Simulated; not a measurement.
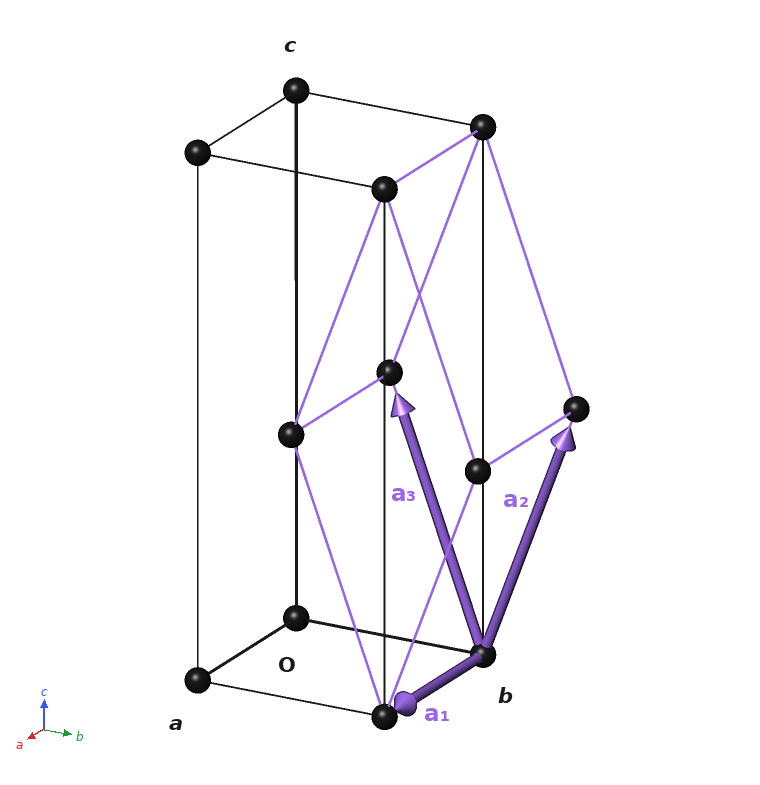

The conventional cell (thin) and a primitive cell (coloured, vectors a₁, a₂, a₃, drawn from the corner at b), with the lattice points alone. Crystal: TiNbB₂, the input geometry of an electronic-structure calculation (not necessarily at equilibrium). Symmetry computed with spglib at a tolerance of 0.002 Å; standard conventional cell.

a = 3.066 Å, b = 3.236 Å, c = 8.530 Å, α = 90.00°, β = 90.00°, γ = 90.00°.

Question: What is the centring, and how are the primitive vectors built?

Answer: A, A-centred orthorhombic, with lattice points at (0, 0, 0), (0, 1/2, 1/2). a₁ = a; a₂ = 1/2 b + 1/2 c; a₃ = −1/2 b + 1/2 c.

Question: Give the primitive cell's size and content.

Answer: Edges 3.066, 4.562, 4.562 Å; angles 41.56°, 90.00°, 90.00°; volume 42.32 Å³, 1/2 of the conventional cell; 4 of its 8 atoms.

Timing: the LDA cell relaxation behind this (4 atoms in its input) was stopped at its time limit after 2.7 min of wall time on one thread (processor not recorded). The program was a development build.
